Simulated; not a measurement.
## K_Pd in K2PdCl4 (P4/mmm), charge 0

Aim: the structure, spin and electronic states of K_Pd in K2PdCl4 (P4/mmm) with charge 0. The model is a cell of 56 host atoms with 1 Pd taken out and 1 K put in.

Main program and level: unnamed code; plane-wave PAW DFT, PBEsol; relaxation and single points of a defect supercell.

## Step 1: The starting structure

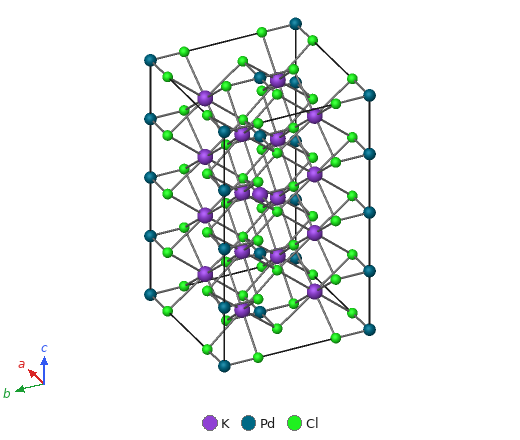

The cell as given, from a free direction (potassium purple, palladium blue, chlorine green). Some periodic images of atoms are drawn too.

The cell holds 56 atoms: 17 K, 7 Pd and 32 Cl. Cell: a = 9.890 Å, b = 9.890 Å, c = 16.353 Å, α = 90.0°, β = 90.0°, γ = 90.0°. It derives from K2PdCl4 (space group P4/mmm). Nearest the centre at fractional (0.500, 0.500, 0.500): K34 at 0.00 Å, Cl38 at 2.29 Å, Cl42 at 2.29 Å, Cl39 at 2.29 Å, Cl36 at 2.29 Å, K16 at 4.05 Å, K30 at 4.05 Å, K31 at 4.05 Å.

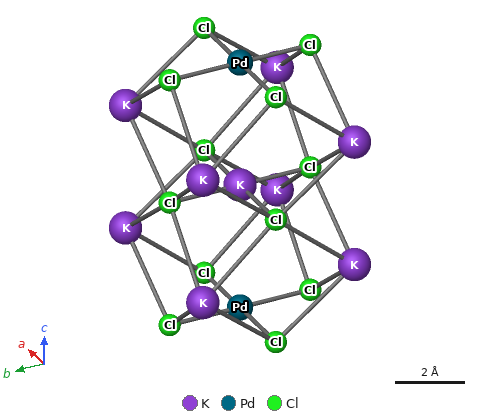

The atoms within 5 Å of the centre.

Coordinates:

```xyz
56
Lattice="6.9936 6.9936 0.0000 -6.9936 6.9936 0.0000 0.0000 0.0000 16.3525" Properties=species:S:1:pos:R:3 pbc="T T T"
K    -3.4968    6.9936    2.0441
K     3.4968    6.9936    2.0441
K     0.0000    3.4968    2.0441
K     0.0000   10.4904    2.0441
Pd    0.0000    0.0000    0.0000
Pd    0.0000    6.9936    0.0000
Cl   -5.3717    5.3717    0.0000
Cl    1.6219    5.3717    0.0000
Cl    1.6219    1.6219    0.0000
Cl    1.6219    8.6155    0.0000
Cl   -1.6219    5.3717    0.0000
Cl    5.3717    5.3717    0.0000
Cl   -1.6219    1.6219    0.0000
Cl   -1.6219    8.6155    0.0000
K    -3.4968    6.9936    6.1322
K     3.4968    6.9936    6.1322
K     0.0000    3.4968    6.1322
K     0.0000   10.4904    6.1322
Pd    0.0000    0.0000    4.0881
Pd    0.0000    6.9936    4.0881
Cl   -5.3717    5.3717    4.0881
Cl    1.6219    5.3717    4.0881
Cl    1.6219    1.6219    4.0881
Cl    1.6219    8.6155    4.0881
Cl   -1.6219    5.3717    4.0881
Cl    5.3717    5.3717    4.0881
Cl   -1.6219    1.6219    4.0881
Cl   -1.6219    8.6155    4.0881
K    -3.4968    6.9936   10.2203
K     3.4968    6.9936   10.2203
K     0.0000    3.4968   10.2203
K     0.0000   10.4904   10.2203
Pd    0.0000    0.0000    8.1763
K     0.0000    6.9936    8.1763
Cl   -5.3717    5.3717    8.1763
Cl    1.6219    5.3717    8.1763
Cl    1.6219    1.6219    8.1763
Cl    1.6219    8.6155    8.1763
Cl   -1.6219    5.3717    8.1763
Cl    5.3717    5.3717    8.1763
Cl   -1.6219    1.6219    8.1763
Cl   -1.6219    8.6155    8.1763
K    -3.4968    6.9936   14.3084
K     3.4968    6.9936   14.3084
K     0.0000    3.4968   14.3084
K     0.0000   10.4904   14.3084
Pd    0.0000    0.0000   12.2644
Pd    0.0000    6.9936   12.2644
Cl   -5.3717    5.3717   12.2644
Cl    1.6219    5.3717   12.2644
Cl    1.6219    1.6219   12.2644
Cl    1.6219    8.6155   12.2644
Cl   -1.6219    5.3717   12.2644
Cl    5.3717    5.3717   12.2644
Cl   -1.6219    1.6219   12.2644
Cl   -1.6219    8.6155   12.2644
```

Known beforehand: the electronic dielectric constant, (2.99, 2.99, 2.47), and the static one, (5.62, 5.62, 4.55), from a response run on this crystal (DFPT, PBEsol) at that run's own cell.

The cell's shortest repeat is 9.9 Å.

The run is spin-polarised, with the moment locked to 1 μB.

## Step 2: Geometry, PBEsol

Random displacements of about 0.05 Å break the site symmetry at the start, so that the relaxation can reach a distorted minimum if there is one. Forces are taken at one point at (¼, ¼, ¼). The electron count is odd, so at least one spin is unpaired; this run locks the moment at 1 μB.

Input file q0_M1.relax/input.yaml:

```yaml
crystal:
  lattice:
    - [6.99361511, 6.99361511, 0.0]
    - [-6.99361511, 6.99361511, 0.0]
    - [0.0, 0.0, 4.08812543]
  atoms:
    - { symbol: K, position: [0.25, 0.75, 0.5] }
    - { symbol: K, position: [0.75, 0.25, 0.5] }
    - { symbol: K, position: [0.25, 0.25, 0.5] }
    - { symbol: K, position: [0.75, 0.75, 0.5] }
    - { symbol: Pd, position: [0.0, 0.0, 0.0] }
    - { symbol: Pd, position: [0.5, 0.5, 0.0] }
    - { symbol: Cl, position: [0.0, 0.76809166, 0.0] }
    - { symbol: Cl, position: [0.5, 0.26809166, 0.0] }
    - { symbol: Cl, position: [0.23190834, 0.0, 0.0] }
    - { symbol: Cl, position: [0.73190834, 0.5, 0.0] }
    - { symbol: Cl, position: [0.26809166, 0.5, 0.0] }
    - { symbol: Cl, position: [0.76809166, 0.0, 0.0] }
    - { symbol: Cl, position: [0.0, 0.23190834, 0.0] }
    - { symbol: Cl, position: [0.5, 0.73190834, 0.0] }
  supercell: [1, 1, 4]
  defects: [{ substitution: { at: 33, symbol: K } }]
basis:
  ecutwfc: 420
  xc_grid: 2
hamiltonian:
  xc: pbesol
kpoints:
  mp_grid: { grid: [1, 1, 1], shift: [0.25, 0.25, 0.25] }
magnetization:
  spin_polarized: true
  initial_magnetization: 1
  spin_locking: { lock_magnetization: hard }
scf:
  occupations: { method: fixed }
  max_iter: 100
output:
  forces: true
  charged_corrections: { epsilon: [2.99, 2.99, 2.47], static_epsilon: [5.62, 5.62, 4.55] }
relax:
  f_tol: 0.02
  max_steps: 80
  random_displacement: { amplitude: 0.05, seed: 6689 }
checkpoint:
  write: "../q0_M1.relax.run"
  compress: false
  write_wavefunctions: true
  write_every: 100000
```

Command:

```console
> dft run input.yaml --threads 4 --pin off --max-ram 7536MiB --backend cpu --events-out ev --progress --plain --runs-dir out
```

Numbers of over 12 decimals in the logs are rounded to 6 here.

The log of the run:

```text
[... repeated set-up lines and file paths are left out, and long positions are rounded to six places ...]
Engine: dft, aarch64-unknown-linux-gnu
Pseudopotentials: kind: paw
Pseudopotential: K, paw, valence charge 9, recommended cutoff 420 eV (normal), K.paw
Pseudopotential: Pd, paw, valence charge 18, recommended cutoff 420 eV (normal), Pd.paw
Pseudopotential: Cl, paw, valence charge 7, recommended cutoff 420 eV (normal), Cl.paw
Functional definition: PBEsol
  exchange = pbesol_x
  correlation = pbesol_c
Crystal: 56 atoms, lattice volume = 1599.623 Å³
Basis set: ecut = 420 eV, 31131 PW (Γ), exchange–correlation on 144×144×240 points (8 copies of the dense FFT grid, shifted against one another)
Bands: 308, of which v1, the nominal top of the filled ones, is band 252 counted from 1 (251 counted from 0)
Symmetry: 1 space group operations
k-points: 1
Non-local potential: K, projectors of the file, l = 0: 3, l = 1: 2, l = 2: 2
Non-local potential: Pd, projectors of the file, l = 0: 2, l = 1: 2, l = 2: 2, l = 3: 1
Non-local potential: Cl, projectors of the file, l = 0: 2, l = 1: 2, l = 2: 2
PAW form: soft (Blöchl's): semilocal exchange-correlation on the pseudo side does not see the compensation charge
PAW frozen core: K, regenerated for the run's functional, and the local potential with it (the file was generated under x = pbe(κ = 0.804, μ = 0.219515), c = pbe(β = 0.066725))
PAW frozen core: Pd, regenerated for the run's functional, and the local potential with it (the file was generated under x = pbe(κ = 0.804, μ = 0.219515), c = pbe(β = 0.066725))
PAW frozen core: Cl, regenerated for the run's functional, and the local potential with it (the file was generated under x = pbe(κ = 0.804, μ = 0.219515), c = pbe(β = 0.066725))
PAW one-centre angular grid: K, 110 points (default); XC on 64 Gauss nodes
PAW one-centre angular grid: Pd, 590 points (default); XC on 64 Gauss nodes
PAW one-centre angular grid: Cl, 110 points (default); XC on 64 Gauss nodes
Initial density: superposition of atomic densities (chi_scale 0.1, normalization cell, long waves kept (reshape's long-wave potential 0.44 eV rms))
Starting moments: Σ|m| = 1 μB on 56 of 56 sites
Initial wavefunctions: pseudopotential atomic-orbital guess
Functional: x = pbesol(κ = 0.804, μ = 0.123457), c = pbesol(β = 0.046)
SCF iter   1: F=—  HF=-108190.117967 eV  |F-HF|=—  |Δ(HF+E_count)|=         —  Δρ=4.27e-2 (↑3.96e-2 ↓4.27e-2)  dr2=2.07e2  dr2_m=3.58e-1  M=1.000 μB ∫|m|=1.049 μB  β_m=0.30  ethr=3.10e-3  ⟨swp⟩=6.0  Hψ=2560  notcnv=0  defer=106
preconditioner: auto → Resta (q_TF=auto, 2.250 Å⁻¹)  ε∞=3.4  [insulator: Δε(μ)=0.017 eV  Ē_g=11.983 eV  n_scr=302 (ndim 8)  ℏωp=18.7 eV  f_vac=0.086  ε∞_Penn≈3.4]
[...]
Starting moments: Σ|m| = 1 μB on 56 of 56 sites; this step starts from the density that it was given
[...]
SCF 2 converged in 15 iterations: F = -108141.069444 eV  dr2 = 6.10e-7
relax step   2: F+E_penalty+E_count = -108141.06944411 eV  Δ(F+E_penalty+E_count) = -2.569e0 eV  max|allowed force component| = 1.680e0 eV/Å  Δτ_max = 0.1972 Å  (15 SCF iters, dr2 threshold 1.00e-4 eV, accepted)
[...]
Step failed. What follows is not a result of the run: it is the report of the last solve that finished, which converged after 15 SCF iterations.
Magnetization: 1.0000 μB (252.0000 up, 251.0000 down)
Absolute magnetization: 1.0510 μB (∫|ρ↑−ρ↓|, with the PAW one-centre terms)
Spin contamination: 0.0006 ħ² per cell (⟨S²⟩ above its minimum at these occupations)
Per-site moments (μB) at R_I (Å): [(-5.374532199546729e-6, 1.298006), (-6.469392155276033e-6, 1.306383), (4.67436915282515e-6, 1.299340), [... 53 left out ...]
Free energy (F): -108141.069444 eV
Harris-Foulkes:  -108141.069444 eV  (|F-HF|=2.41e-7)
Internal energy: -108141.069444 eV  (E = F + TS)
E sigma→0 (E₀):  -108141.069444 eV
Fermi energy:    2.535132 (↑ 2.524950, ↓ 2.535132) eV
--- Per-component energies (eV) ---
  E_band       = -5420.148394
  E_kinetic    = 13065.301648
  E_local      = -49484.462753  (includes V_loc(G=0)·N_el)
  E_nonlocal   = 2696.939313
  E_hartree    = 19581.290639
  E_xc         = -6831.383542
  E_vxc        = -8140.571784  (∫ρ·V_xc dr)
  E_paw        = -59282.695492  (= ΣΔE_a)
  E_vpaw       = -2719.932035  (= ΣTr[D̂ρ^β])
  E_aug_tail   = 0.004386  (compensation charges beyond the density's cutoff)
  E_ewald      = -27892.525186
  E_core_change = 6.461544  (= ΣΔE_core)
  E_smearing   = -0.000000  (= −TS)
  E_closure    = 0.000000  (closes the sum)
  Σ components = -108141.069444   (vs F -108141.069444, Δ=0.00e0)
--- Forces (eV/Å), atoms counted from 1 ---
  atom   1  K     -0.03694788    -0.03950786    -0.09601337
  atom   2  K      0.01325313     0.02767494     0.01782938
  [... 12 atoms left out ...]
  atom  15  K     -0.01475296     0.04990824     0.10805319
  atom  16  K     -0.00587675     0.01288546     0.16665027
  [... 13 atoms left out ...]
  atom  30  K     -0.04662631    -0.01529366    -0.07749302
  atom  31  K     -0.01556729    -0.03941609    -0.08721124
  atom  32  K     -0.03984575    -0.01084135    -0.04332453
  [... 1 atom left out ...]
  atom  34  K     -0.38432359     0.22780918     0.05286691
  [... 1 atom left out ...]
  atom  36  Cl     1.59439363    -1.55493231    -0.02937196
  [... 1 atom left out ...]
  atom  38  Cl     1.66775072     1.67959392    -0.05756972
  atom  39  Cl    -1.59216174    -1.50790261    -0.01270481
  [... 2 atoms left out ...]
  atom  42  Cl    -1.22098530     1.19182927    -0.03492655
  [... 14 atoms left out ...]
  max |Σ_I F_I| component: 1.58e-4 eV/Å
--- Band table (eV) ---
  k-point 0 ↑: bands = ["-80.9344", "-80.7804", "-80.7759", "-80.7693", [... 300 left out ...] "10.7627", "10.8050", "10.8573", "10.8759"]
  k-point 0 ↓: bands = ["-80.8342", "-80.7586", "-80.7586", "-80.7415", [... 300 left out ...] "10.7676", "10.8093", "10.8606", "10.8795"]
End of that report.
Error: did not converge after 100 iterations: dr2 = 3.38e-2 (threshold 1.00e-4), under the density mixer `msr1`, which `scf.mixing.algorithm: auto` chose by the deck's other keys (type `scf.mixing.algorithm: msr1` to keep it); [...]
```

Elapsed: 8.2 min, on 4 threads of Arm Neoverse V2, shared host; peak memory 4.3 GiB.

No converged result was reached; the numbers in the log don't describe the system.

The program's message: “Error: did not converge after 100 iterations: dr2 = 3.38e-2 (threshold 1.00e-4), under the density mixer `msr1`, which `scf.mixing.algorithm: auto` chose by the deck's other keys (type `scf.mixing.alg …”

[end of part 1 of 3]

[Logs are printed without paths, hosts, clocks, repeated set-up lines and the standing remarks that a program may print on its own settings, such as how far it seeks lower states.]

[Hosts, paths, dates, database ids (printed as entryN), source tags and the programs' standing remarks are cut or masked in the printed files.]

[A defect's name tells the site on which it was built; relaxed atoms can leave that site.]

[For some hosts the program warned that the k-mesh of the response run may be too coarse for force constants and the static dielectric constant; such warnings are not shown here.]
